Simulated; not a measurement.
# Elastic-constant calculation, with input and output: BeNi

The run: elastic-constant calculation of BeNi (Pm-3m, 2 atoms in the cell). Method and program: DFT, r2SCAN, PAW with the program's default frozen-core files, scalar-relativistic; elastic constants from stresses of strained cells, no spin polarisation.

The structure derives from a Materials Project entry. It belongs to a series of runs on one base structure; here: at 30 GPa, PAW files.

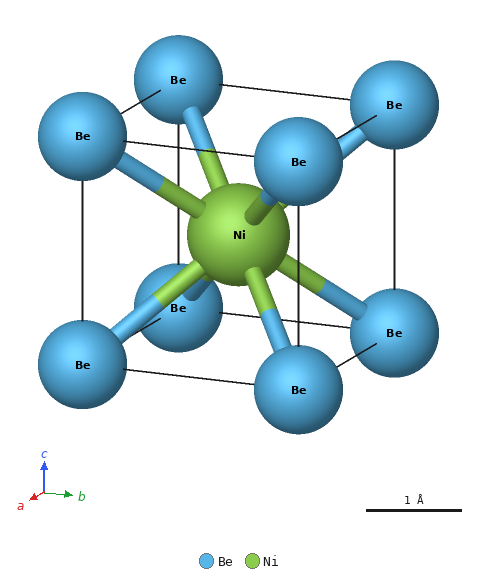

**Figure 1.** The structure as given in the input (ball-and-stick view of the cell of the calculation, seen slightly off an axis). Near neighbours in the crystal (not all of them lie inside the picture): Be has 8 Ni at 2.15 Å; Ni has 8 Be at 2.15 Å.

Input file
```yaml
crystal:
  lattice:
    - [2.48808709074, 0.0, 0.0]
    - [0.0, 2.48808709074, 0.0]
    - [0.0, 0.0, 2.48808709074]
  atoms:
    - { symbol: Be, position: [0.0, 0.0, 0.0] }
    - { symbol: Ni, position: [0.5, 0.5, 0.5] }
kpoints:
  mp_grid: { grid: [18, 18, 18] }
scf:
  occupations: { method: fermi_dirac, width: 0.08 }
hamiltonian:
  xc: r2scan
  pseudopotentials: { kind: paw }
elastic:
  mode: relaxed_ion
  stencil: two_point
  amplitude: 0.005
```

Run as:
```bash
dft run input.yaml --threads 1 --pin off --max-ram 2560MiB --backend cpu --events-out ev --progress --plain --runs-dir out
```

Output
```
Engine: dft, x86_64-unknown-linux-gnu
Pseudopotentials: kind: paw
Pseudopotential: Be, paw, valence charge 2, recommended cutoff 500 eV (meta_gga), Be.paw
Pseudopotential: Ni, paw, valence charge 18, recommended cutoff 500 eV (meta_gga), Ni.paw
Functional definition: r2SCAN
  parameter k0 = 0.174
  parameter k1 = 0.065
  parameter a1 = 4.9479
  exchange = r2scan_x(k0 = k0, k1 = k1, a1 = a1)
  correlation = r2scan_c
Crystal: 2 atoms, lattice volume = 15.403 Å³
Basis set: ecut = 500 eV, 389 PW (Γ), exchange–correlation on 80×80×80 points (64 copies of the dense FFT grid, shifted against one another)
Bands: 14, of which v1, the nominal top of the filled ones, is band 10 counted from 1 (9 counted from 0)
Symmetry: 48 space group operations
Space group: Pm-3m (ITA 221), of the structure as read, at distance tolerance 2.5e-5 Å
k-points: 220 of 5832
Non-local potential: Be, projectors of the file, l = 0: 2, l = 1: 2, l = 2: 1
Non-local potential: Ni, projectors of the file, l = 0: 3, l = 1: 2, l = 2: 3, l = 3: 1
PAW form: soft (Blöchl's): semilocal exchange-correlation on the pseudo side does not see the compensation charge
PAW frozen core: Be, regenerated for the run's functional (the file was generated under x = pbe(κ = 0.804, μ = 0.2195149727645171), c = pbe(β = 0.06672455060314922))
PAW frozen core: Ni, regenerated for the run's functional (the file was generated under x = pbe(κ = 0.804, μ = 0.2195149727645171), c = pbe(β = 0.06672455060314922))
PAW one-centre angular grid: Be, 302 points (default); XC on 255 of its mesh's 2635 points in the sphere
PAW one-centre angular grid: Ni, 590 points (default); XC on 160 Gauss nodes
Initial density: superposition of atomic densities (neutral atoms: chi_scale 0, normalization atom), corrected by the library's trained network
Initial wavefunctions: pseudopotential atomic-orbital guess
Functional: x = r2scan, c = r2scan; τ floored in thin density (d = 2e-4 eV/Å³)
SCF iter   1: F=—  HF=-5939.340523 eV  |F-HF|=—  |Δ(HF+E_count)|=         —  Δρ=2.73e-2  dr2=8.37e-2  dr2_τ=9.20e-2  ethr=1.77e-3  ⟨swp⟩=5.3  Hψ=15871  notcnv=0
preconditioner: auto → none  [metal: Δε(μ)=0.002 eV  Ē_g=12.506 eV  σ=0.080 eV  W_gap=0.01  n_scr=6 (ndim 8)  ℏωp=32.8 eV  f_vac=0.000  D(μ)=0.76/eV (n_scr^D=6)  sad-step TF]
SCF iter   2: F=—  HF=-5939.401765 eV  |F-HF|=—  |Δ(HF+E_count)|=   6.12e-2  Δρ=1.14e-2  dr2=7.38e-3  dr2_τ=7.05e-4  ethr=4.19e-4  ⟨swp⟩=2.9  Hψ=7422  notcnv=0  defer=10
SCF iter   3: F=—  HF=-5939.397994 eV  |F-HF|=—  |Δ(HF+E_count)|=   3.77e-3  Δρ=5.56e-3  dr2=3.63e-3  dr2_τ=1.83e-5  ethr=3.69e-5  ⟨swp⟩=2.0  Hψ=5970  notcnv=0  defer=10
SCF iter   4: F=—  HF=-5939.397331 eV  |F-HF|=—  |Δ(HF+E_count)|=   6.64e-4  Δρ=1.15e-3  dr2=5.93e-5  dr2_τ=6.13e-6  ethr=1.82e-5  ⟨swp⟩=1.1  Hψ=3117  notcnv=0  defer=10
SCF iter   5: F=—  HF=-5939.397364 eV  |F-HF|=—  |Δ(HF+E_count)|=   3.35e-5  Δρ=1.01e-3  dr2=8.31e-5  dr2_τ=8.68e-7  ethr=2.96e-7  ⟨swp⟩=2.0  Hψ=4818  notcnv=0  defer=10
SCF iter   6: F=—  HF=-5939.397361 eV  |F-HF|=—  |Δ(HF+E_count)|=   3.40e-6  Δρ=2.00e-4  dr2=2.71e-6  dr2_τ=6.93e-8  ethr=2.96e-7  ⟨swp⟩=2.2  Hψ=4354  notcnv=0  defer=10
SCF iter   7: F=—  HF=-5939.397354 eV  |F-HF|=—  |Δ(HF+E_count)|=   6.89e-6  Δρ=3.87e-5  dr2=9.31e-8  dr2_τ=5.21e-9  ethr=1.36e-8  ⟨swp⟩=1.7  Hψ=3486  notcnv=0  defer=10
SCF iter   8: F=—  HF=-5939.397357 eV  |F-HF|=—  |Δ(HF+E_count)|=   3.14e-6  Δρ=6.05e-6  dr2=2.22e-9  dr2_τ=1.49e-10  ethr=4.65e-10  ⟨swp⟩=2.0  Hψ=4330  notcnv=0  defer=10
SCF iter   9: F=—  HF=-5939.397357 eV  |F-HF|=—  |Δ(HF+E_count)|=  4.83e-10  Δρ=8.30e-7  dr2=5.39e-11  dr2_τ=1.27e-12  ethr=1.11e-11  ⟨swp⟩=2.4  Hψ=5095  notcnv=0  defer=10
SCF iter  10: F=-5939.397357 eV  HF=-5939.397357 eV  |F-HF|=0.00e0  |Δ(HF+E_count)|=  6.37e-12  Δρ=1.59e-8  dr2=4.22e-14  dr2_τ=1.30e-15  ethr=1.00e-12  ⟨swp⟩=4.7  Hψ=15476  notcnv=0
SCF 1 converged in 10 iterations: F = -5939.397357 eV  dr2 = 4.22e-14
  greatest PAW one-centre occupation: 1.001 electrons in one spin orbital (limit 2), on the Ni atom at site 1 (counted from 0), in its partial waves of l = 1
Initial density: handed on by an earlier stage of this run
Initial wavefunctions: those handed on with the density
iter 1 solved again at ethr=1.00e-12 eV; its pass at ethr=3.10e-3 eV (dr2=4.84e-14 eV) is discarded
SCF iter   1: F=—  HF=-5939.397357 eV  |F-HF|=—  |Δ(HF+E_count)|=         —  Δρ=1.58e-8  dr2=4.16e-14  dr2_τ=1.29e-15  ethr=1.00e-12  ⟨swp⟩=2.0  Hψ=18078  notcnv=0
preconditioner: auto → none  [metal: Δε(μ)=0.022 eV  Ē_g=12.379 eV  σ=0.080 eV  W_gap=0.07  n_scr=6 (ndim 8)  ℏωp=32.8 eV  f_vac=0.000  D(μ)=0.75/eV (n_scr^D=6)]
SCF iter   2: F=-5939.397357 eV  HF=-5939.397357 eV  |F-HF|=0.00e0  |Δ(HF+E_count)|=  1.82e-12  Δρ=2.96e-8  dr2=6.66e-14  dr2_τ=4.79e-16  ethr=1.00e-12  ⟨swp⟩=5.1  Hψ=11929  notcnv=0
SCF 2 converged in 2 iterations: F = -5939.397357 eV  dr2 = 6.66e-14
Crystal: 2 atoms, lattice volume = 15.326 Å³
Symmetry: 16 space group operations
k-points: 550 of 5832
iter 1 solved again at ethr=1.69e-6 eV; its pass at ethr=3.10e-3 eV (dr2=3.38e-4 eV) is discarded
SCF iter   1: F=—  HF=-5939.381928 eV  |F-HF|=—  |Δ(HF+E_count)|=         —  Δρ=1.78e-3  dr2=3.09e-4  dr2_τ=4.25e-4  ethr=1.69e-6  ⟨swp⟩=2.0  Hψ=48969  notcnv=0  defer=11
preconditioner: auto → none  [metal: Δε(μ)=0.008 eV  Ē_g=12.434 eV  σ=0.080 eV  W_gap=0.02  n_scr=6 (ndim 8)  ℏωp=32.9 eV  f_vac=0.000  D(μ)=0.75/eV (n_scr^D=6)]
SCF iter   2: F=—  HF=-5939.382621 eV  |F-HF|=—  |Δ(HF+E_count)|=   6.93e-4  Δρ=3.50e-3  dr2=1.10e-3  dr2_τ=4.70e-6  ethr=1.54e-6  ⟨swp⟩=2.0  Hψ=13089  notcnv=0  defer=11  recentre
SCF iter   3: F=—  HF=-5939.382433 eV  |F-HF|=—  |Δ(HF+E_count)|=   1.88e-4  Δρ=3.23e-4  dr2=5.41e-6  dr2_τ=5.29e-7  ethr=1.54e-6  ⟨swp⟩=2.3  Hψ=11589  notcnv=0  defer=11
SCF iter   4: F=—  HF=-5939.382436 eV  |F-HF|=—  |Δ(HF+E_count)|=   2.26e-6  Δρ=1.49e-4  dr2=1.33e-6  dr2_τ=8.36e-8  ethr=2.70e-8  ⟨swp⟩=2.5  Hψ=12632  notcnv=0  defer=11
SCF iter   5: F=—  HF=-5939.382436 eV  |F-HF|=—  |Δ(HF+E_count)|=   5.90e-7  Δρ=4.45e-5  dr2=1.56e-7  dr2_τ=4.89e-9  ethr=6.67e-9  ⟨swp⟩=2.6  Hψ=12244  notcnv=0  defer=11
SCF iter   6: F=—  HF=-5939.382436 eV  |F-HF|=—  |Δ(HF+E_count)|=   1.73e-8  Δρ=1.25e-5  dr2=1.04e-8  dr2_τ=1.28e-10  ethr=7.79e-10  ⟨swp⟩=1.5  Hψ=9150  notcnv=0  defer=11
SCF iter   7: F=—  HF=-5939.382436 eV  |F-HF|=—  |Δ(HF+E_count)|=  4.39e-10  Δρ=5.92e-6  dr2=2.59e-9  dr2_τ=1.48e-11  ethr=5.22e-11  ⟨swp⟩=2.1  Hψ=12481  notcnv=0  defer=11
SCF iter   8: F=—  HF=-5939.382436 eV  |F-HF|=—  |Δ(HF+E_count)|=  8.19e-11  Δρ=3.19e-6  dr2=7.77e-10  dr2_τ=3.76e-12  ethr=1.29e-11  ⟨swp⟩=1.0  Hψ=7691  notcnv=0  defer=11
SCF iter   9: F=—  HF=-5939.382436 eV  |F-HF|=—  |Δ(HF+E_count)|=  4.27e-11  Δρ=9.36e-7  dr2=6.58e-11  dr2_τ=3.42e-13  ethr=3.89e-12  ⟨swp⟩=1.2  Hψ=8521  notcnv=0  defer=11
SCF iter  10: F=-5939.382436 eV  HF=-5939.382436 eV  |F-HF|=0.00e0  |Δ(HF+E_count)|=  9.09e-13  Δρ=1.40e-8  dr2=1.56e-14  dr2_τ=3.54e-15  ethr=1.00e-12  ⟨swp⟩=4.7  Hψ=40115  notcnv=0
SCF 3 converged in 10 iterations: F = -5939.382436 eV  dr2 = 1.56e-14
Crystal: 2 atoms, lattice volume = 15.480 Å³
iter 1 solved again at ethr=1.61e-9 eV; its pass at ethr=3.10e-3 eV (dr2=3.22e-7 eV) is discarded
SCF iter   1: F=—  HF=-5939.411297 eV  |F-HF|=—  |Δ(HF+E_count)|=         —  Δρ=1.90e-4  dr2=3.19e-7  dr2_τ=9.86e-8  ethr=1.61e-9  ⟨swp⟩=2.4  Hψ=48675  notcnv=0  defer=11
preconditioner: auto → none  [metal: Δε(μ)=0.007 eV  Ē_g=12.335 eV  σ=0.080 eV  W_gap=0.02  n_scr=6 (ndim 8)  ℏωp=32.7 eV  f_vac=0.000  D(μ)=0.76/eV (n_scr^D=6)]
SCF iter   2: F=—  HF=-5939.411300 eV  |F-HF|=—  |Δ(HF+E_count)|=   2.44e-6  Δρ=9.51e-5  dr2=1.12e-7  dr2_τ=2.44e-7  ethr=1.59e-9  ⟨swp⟩=2.2  Hψ=11187  notcnv=0  defer=11
SCF iter   3: F=—  HF=-5939.411300 eV  |F-HF|=—  |Δ(HF+E_count)|=   6.26e-7  Δρ=7.53e-5  dr2=3.96e-7  dr2_τ=4.82e-8  ethr=5.62e-10  ⟨swp⟩=2.0  Hψ=12605  notcnv=0  defer=11  recentre
SCF iter   4: F=—  HF=-5939.411300 eV  |F-HF|=—  |Δ(HF+E_count)|=   5.73e-8  Δρ=1.45e-5  dr2=1.00e-9  dr2_τ=6.46e-9  ethr=5.62e-10  ⟨swp⟩=2.2  Hψ=11290  notcnv=0  defer=11
SCF iter   5: F=—  HF=-5939.411300 eV  |F-HF|=—  |Δ(HF+E_count)|=   1.92e-8  Δρ=2.62e-6  dr2=1.41e-10  dr2_τ=1.61e-10  ethr=5.00e-12  ⟨swp⟩=2.2  Hψ=12951  notcnv=0  defer=11
SCF iter   6: F=—  HF=-5939.411300 eV  |F-HF|=—  |Δ(HF+E_count)|=  5.22e-10  Δρ=6.12e-7  dr2=2.35e-11  dr2_τ=1.22e-12  ethr=7.05e-13 (applied; sched 1.00e-12)  ⟨swp⟩=2.2  Hψ=9845  notcnv=0  defer=15
SCF iter   7: F=—  HF=-5939.411300 eV  |F-HF|=—  |Δ(HF+E_count)|=  3.64e-12  Δρ=4.69e-8  dr2=1.03e-13  dr2_τ=4.07e-14  ethr=1.18e-13 (applied; sched 1.00e-12)  ⟨swp⟩=2.6  Hψ=11832  notcnv=0  defer=19
SCF iter   8: F=-5939.411300 eV  HF=-5939.411300 eV  |F-HF|=9.09e-13  |Δ(HF+E_count)|=    0.00e0  Δρ=7.21e-9  dr2=1.73e-15  dr2_τ=4.51e-16  ethr=1.00e-12  ⟨swp⟩=4.9  Hψ=27736  notcnv=0
SCF 4 converged in 8 iterations: F = -5939.411300 eV  dr2 = 1.73e-15
Symmetry: 8 space group operations
k-points: 910 of 5832
iter 1 solved again at ethr=6.26e-8 eV; its pass at ethr=3.10e-3 eV (dr2=1.25e-5 eV) is discarded
SCF iter   1: F=—  HF=-5939.396972 eV  |F-HF|=—  |Δ(HF+E_count)|=         —  Δρ=4.25e-4  dr2=1.40e-5  dr2_τ=1.24e-4  ethr=6.26e-8  ⟨swp⟩=3.2  Hψ=87392  notcnv=0  defer=20
preconditioner: auto → none  [metal: Δε(μ)=0.002 eV  Ē_g=12.380 eV  σ=0.080 eV  W_gap=0.01  n_scr=6 (ndim 8)  ℏωp=32.8 eV  f_vac=0.000  D(μ)=0.75/eV (n_scr^D=6)]
SCF iter   2: F=—  HF=-5939.397090 eV  |F-HF|=—  |Δ(HF+E_count)|=   1.17e-4  Δρ=1.33e-4  dr2=9.82e-7  dr2_τ=9.14e-8  ethr=6.26e-8  ⟨swp⟩=2.0  Hψ=21946  notcnv=0  defer=20
SCF iter   3: F=—  HF=-5939.397089 eV  |F-HF|=—  |Δ(HF+E_count)|=   1.24e-6  Δρ=5.76e-5  dr2=2.32e-7  dr2_τ=6.69e-9  ethr=4.91e-9  ⟨swp⟩=2.1  Hψ=19045  notcnv=0  defer=20
SCF iter   4: F=—  HF=-5939.397089 eV  |F-HF|=—  |Δ(HF+E_count)|=   2.54e-7  Δρ=1.07e-4  dr2=1.08e-6  dr2_τ=4.53e-9  ethr=1.16e-9  ⟨swp⟩=2.0  Hψ=21068  notcnv=0  defer=20  recentre
SCF iter   5: F=—  HF=-5939.397089 eV  |F-HF|=—  |Δ(HF+E_count)|=   1.72e-7  Δρ=1.67e-6  dr2=1.02e-10  dr2_τ=1.77e-11  ethr=1.16e-9  ⟨swp⟩=2.7  Hψ=21577  notcnv=0  defer=20
SCF iter   6: F=—  HF=-5939.397089 eV  |F-HF|=—  |Δ(HF+E_count)|=  2.84e-10  Δρ=7.37e-7  dr2=2.13e-11  dr2_τ=3.11e-12  ethr=5.11e-13 (applied; sched 1.00e-12)  ⟨swp⟩=2.3  Hψ=22341  notcnv=0  defer=25
SCF iter   7: F=—  HF=-5939.397089 eV  |F-HF|=—  |Δ(HF+E_count)|=  3.73e-11  Δρ=3.64e-7  dr2=1.13e-11  dr2_τ=1.14e-13  ethr=1.07e-13 (applied; sched 1.00e-12)  ⟨swp⟩=2.4  Hψ=21004  notcnv=0  defer=27
SCF iter   8: F=—  HF=-5939.397089 eV  |F-HF|=—  |Δ(HF+E_count)|=  9.09e-13  Δρ=3.99e-8  dr2=1.14e-13  dr2_τ=3.84e-15  ethr=5.67e-14 (applied; sched 1.00e-12)  ⟨swp⟩=2.7  Hψ=17706  notcnv=0  defer=27
SCF iter   9: F=-5939.397089 eV  HF=-5939.397089 eV  |F-HF|=9.09e-13  |Δ(HF+E_count)|=    0.00e0  Δρ=1.19e-8  dr2=1.06e-14  dr2_τ=1.60e-16  ethr=1.00e-12  ⟨swp⟩=4.8  Hψ=46217  notcnv=0
SCF 5 converged in 9 iterations: F = -5939.397089 eV  dr2 = 1.06e-14
iter 1 solved again at ethr=1.51e-11 eV; its pass at ethr=3.10e-3 eV (dr2=3.03e-9 eV) is discarded
SCF iter   1: F=—  HF=-5939.397089 eV  |F-HF|=—  |Δ(HF+E_count)|=         —  Δρ=6.74e-6  dr2=2.72e-9  dr2_τ=5.30e-9  ethr=1.51e-11  ⟨swp⟩=3.6  Hψ=90112  notcnv=0  defer=17
SCF iter   2: F=—  HF=-5939.397089 eV  |F-HF|=—  |Δ(HF+E_count)|=   1.37e-8  Δρ=3.52e-6  dr2=6.57e-10  dr2_τ=2.60e-11  ethr=1.36e-11  ⟨swp⟩=2.3  Hψ=20272  notcnv=0  defer=17
SCF iter   3: F=—  HF=-5939.397089 eV  |F-HF|=—  |Δ(HF+E_count)|=  3.45e-10  Δρ=8.65e-7  dr2=5.96e-11  dr2_τ=3.12e-12  ethr=3.28e-12  ⟨swp⟩=2.6  Hψ=21797  notcnv=0  defer=17
SCF iter   4: F=—  HF=-5939.397089 eV  |F-HF|=—  |Δ(HF+E_count)|=  4.27e-11  Δρ=1.54e-6  dr2=2.26e-10  dr2_τ=1.32e-12  ethr=2.98e-13 (applied; sched 1.00e-12)  ⟨swp⟩=2.0  Hψ=21067  notcnv=0  defer=26
SCF iter   5: F=—  HF=-5939.397089 eV  |F-HF|=—  |Δ(HF+E_count)|=  3.55e-11  Δρ=1.44e-7  dr2=1.35e-12  dr2_τ=8.72e-14  ethr=1.00e-12  ⟨swp⟩=2.5  Hψ=16956  notcnv=0  defer=17
SCF iter   6: F=-5939.397089 eV  HF=-5939.397089 eV  |F-HF|=0.00e0  |Δ(HF+E_count)|=  9.09e-13  Δρ=3.60e-8  dr2=8.77e-14  dr2_τ=2.55e-15  ethr=1.00e-12  ⟨swp⟩=4.0  Hψ=57111  notcnv=0
SCF 6 converged in 6 iterations: F = -5939.397089 eV  dr2 = 8.77e-14
SCF converged after 2 iterations
Free energy (F): -5939.397357 eV
Harris-Foulkes:  -5939.397357 eV  (|F-HF|=0.00e0)
Internal energy: -5939.381670 eV  (E = F + TS)
E sigma→0 (E₀):  -5939.389513 eV
Entropy (-TS):   -0.015687 eV (-7.844 meV/atom)
Fermi energy:    17.534730 eV
--- Per-component energies (eV) ---
  E_band       = -310.720150
  E_kinetic    = 310.220945
  E_local      = -3884.531308  (includes V_loc(G=0)·N_el)
  E_nonlocal   = 642.847469
  E_hartree    = 1657.668720
  E_xc         = -100.959859
  E_vxc        = -144.727137  (∫ρ·V_xc dr)
  E_paw        = -1704.243004  (= ΣΔE_a)
  E_vpaw       = -560.217383  (= ΣTr[D̂ρ^β])
  E_aug_tail   = 0.000232  (compensation charges beyond the density's cutoff)
  E_vtau       = 10.349614  (kinetic-family band-sum trace: ∫τ·v_τ [+ j·A + Jᵃ·Aᵃ] dr)
  E_ewald      = -2860.072769
  E_core_change = -0.312096  (= ΣΔE_core)
  E_smearing   = -0.015687  (= −TS)
  E_closure    = 0.000000  (closes the sum)
  Σ components = -5939.397357   (vs F -5939.397357, Δ=0.00e0)
--- Forces (eV/Å), atoms counted from 1 ---
  atom   1  Be    -0.00000000     0.00000000     0.00000000
  atom   2  Ni     0.00000000    -0.00000000    -0.00000000
  max |Σ_I F_I| component: 2.36e-29 eV/Å
--- Stress (GPa, compression-positive) ---
       29.998678       0.000000       0.000000
        0.000000      29.998678       0.000000
       -0.000000       0.000000      29.998678
  P = ⅓ Tr σ = 29.9987 GPa (299.987 kbar)
--- Band table (eV; the first three rows and the last of 220) ---
  k-point 0: bands = ["-90.1229", "-48.9828", "-48.9828", "-48.9828", "5.4606", "13.0703", "13.0703", "15.8298", "15.8298", "15.8298", "25.4920", "25.4920", "25.4920", "33.1735"]
  k-point 1: bands = ["-90.1225", "-48.9867", "-48.9824", "-48.9824", "5.5322", "13.0789", "13.0864", "15.7833", "15.7833", "15.8330", "25.0147", "25.6094", "25.6094", "33.1823"]
  k-point 2: bands = ["-90.1214", "-48.9981", "-48.9815", "-48.9815", "5.7453", "13.0994", "13.1327", "15.6534", "15.6534", "15.8421", "23.8803", "25.9522", "25.9522", "33.2088"]
  k-point 219: bands = ["-90.0861", "-49.0840", "-49.0840", "-49.0840", "11.7197", "11.7197", "11.7197", "16.7410", "16.7410", "23.7904", "23.7904", "23.7904", "24.4608", "24.4608"]
--- Elastic constants: 2 strain directions × 2 members + reference (group order 48) ---
  dense FFT box of the reference and of every strained cell: 20×20×20
  strains applied: 11, 23; error gains: componentwise 1.00 (the most a stress slope's error grows in a printed constant), spectral 1.73 (1 for all six strains in a standard setting)
  C = ∂σ_k/∂η_j (tension-positive GPa; Voigt order 11 22 33 23 13 12):
       406.649    269.743    269.743     -0.000     -0.000     -0.000
       269.743    406.649    269.743     -0.000     -0.000     -0.000
       269.743    269.743    406.649     -0.000     -0.000     -0.000
        -0.000      0.000      0.000    208.871     -0.000      0.000
        -0.000     -0.000      0.000      0.000    208.871      0.000
         0.000     -0.000      0.000      0.000     -0.000    208.871
  reference stress σ⁰ (GPa):    -29.999    -29.999    -29.999     -0.000      0.000     -0.000
  C* (energy form; C + prestress term) asymmetry max|C*_kj − C*_jk| = 1.705e-13 GPa — a small one proves nothing (zero by symmetry where the batch's group is 432, −43m or m−3m); a large one is finite-difference/SCF noise where every solve meets its electron count
  moduli (Voigt/Reuss/Hill, GPa): K = 315.38/315.38/315.38   G = 152.70/114.73/133.72   E = 351.48   ν = 0.314
  mechanically stable: yes (min eigenvalue of sym C = 136.91 GPa)
  strain η (Voigt 11):  stress-route row diagonal C_11 = 406.65 GPa, energy-path curvature d²(F+E_count+ΔE)/dδ²/Ω₀ = 406.32 GPa
         δ    σ_11 (GPa)             F (eV)   n_scf  n_hpsi   n_pw
    -5.000e-3     -32.1034       -5939.3824361      10  186015    405   relax 0 steps, max|allowed force component| 3.30e-30 eV/Å
     5.000e-3     -28.0370       -5939.4113003       8  155645    409   relax 0 steps, max|allowed force component| 6.33e-29 eV/Å
  strain η (Voigt 23):  stress-route row diagonal C_44 = 208.87 GPa, energy-path curvature d²(F+E_count+ΔE)/dδ²/Ω₀ = 223.98 GPa
         δ    σ_23 (GPa)             F (eV)   n_scf  n_hpsi   n_pw
    -5.000e-3      -1.0444       -5939.3970888       9  294098    405   relax 0 steps, max|allowed force component| 3.94e-31 eV/Å
     5.000e-3       1.0444       -5939.3970888       6  243139    405   relax 0 steps, max|allowed force component| 1.27e-29 eV/Å
```

File elastic.tsv
```
# convention: tension-positive GPa; Voigt order 11 22 33 23 13 12; engineering shear strains; stresses and constants hold the Pulay correction, whose part of sigma0, of c and of each member's stress the lines and columns named pulay_correction_..._gpa give (of
# sigma0_gpa = -2.9998674015e1 -2.9998674015e1 -2.9998674015e1 -0.0000000000e0 9.2644447322e-17 -0.0000000000e0
# pulay_correction_sigma0_gpa = -1.1545663873e-1 -1.1545663873e-1 -1.1545663873e-1 -2.2618273272e-20 2.2618273272e-20 -0.0000000000e0
# c_energy_asymmetry_gpa = 1.7053025658e-13
# group_order = 48
# error_gain_componentwise = 1.0000000000e0	error_gain_spectral = 1.7320508076e0
# k_voigt_gpa = 3.1537803740e2	k_reuss_gpa = 3.1537803740e2	k_hill_gpa = 3.1537803740e2
# g_voigt_gpa = 1.5270391272e2	g_reuss_gpa = 1.1473139416e2	g_hill_gpa = 1.3371765344e2
# youngs_gpa = 3.5147833439e2	poisson = 3.1425554271e-1
# min_eigenvalue_gpa = 1.3690597576e2	stable = true
# k	c_k1_gpa	c_k2_gpa	c_k3_gpa	c_k4_gpa	c_k5_gpa	c_k6_gpa	c_energy_k1_gpa	c_energy_k2_gpa	c_energy_k3_gpa	c_energy_k4_gpa	c_energy_k5_gpa	c_energy_k6_gpa	pulay_correction_c_k1_gpa	pulay_correction_c_k2_gpa	pulay_correction_c_k3_gpa	pulay_correction_c_k4_gpa	pu
```

Results in brief

- outcome: converged
- space group (tolerance 0.01 Å): Pm-3m (221)
- electrons treated: 20
- free energy: −5939.3974 eV
- Fermi energy: 17.535 eV
- pressure: 30.00 GPa
- largest force (length of the vector): under 0.001 eV/Å
- hardware: 1 thread of Intel Xeon (Granite Rapids), 64 GiB of memory available, shared host
- wall time: 48 s
- peak memory: 0.61 GiB

Remarks

The run has no spin polarisation, so a magnetic state may lie lower. The cell is under a pressure of 30 GPa at this level, so it is not at its equilibrium volume.
